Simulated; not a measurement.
Consider TiPd.

```
Ti Pd
1.0
     0.00000    3.13187    0.00000
     0.00000    0.00000    3.13187
     3.05890    0.00000    0.00000
Ti Pd
1 1
Cartesian
  1.2589 1.5659 1.5659
  0.1217 0.0000 0.0000
```

Space group P4mm; changed on purpose from its base cell (mode 4 frozen in at -0.277 Å, normal strain along x -0.0233); not relaxed (largest force 1.4 eV/Å); computed pressure about 12 GPa in this cell; computed without spin polarisation.

Method: DFT PBEsol, scalar-relativistic, plane waves, PAW.

Q: What can the converged valence pseudo-density and electron localisation function tell about the bonding?

A: Ti–Pd (2.49 Å): ρ is about 0.43 e/Å³ halfway; the ELF is about 0.25 at the midpoint; no shared electron pair shows on this line.

Q: Does the calculation give a band gap?

A: It is metallic or semimetallic at this level of theory: no gap opens.

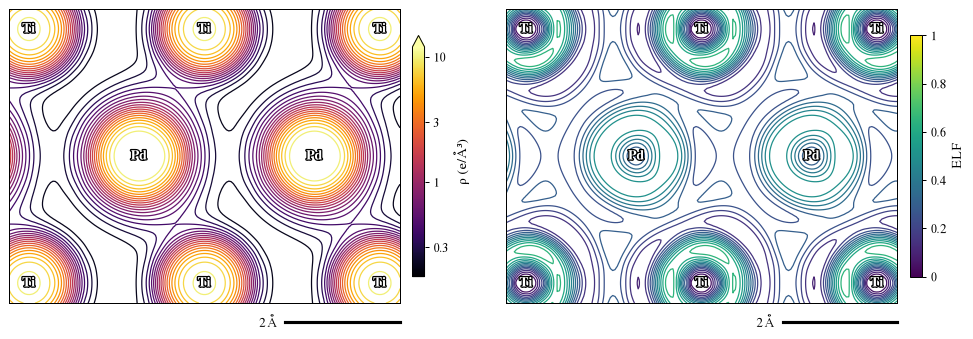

Computed valence pseudo-density and electron localisation function on the (11̄0) plane of the conventional cell, in this order. 

Core electrons are frozen (PAW), and the valence fields are smoothed inside the atomic spheres.

Timing: the PBEsol single point behind this (2 atoms in its input) took 18 s of wall time on one thread of Arm Neoverse V2. The command was `dft run input.yaml --threads 1 --pin off --max-ram 2048MiB --backend cpu --events-out ev --progress --plain --runs-dir out`. The host was shared, so the time is rough. The program was a development build.
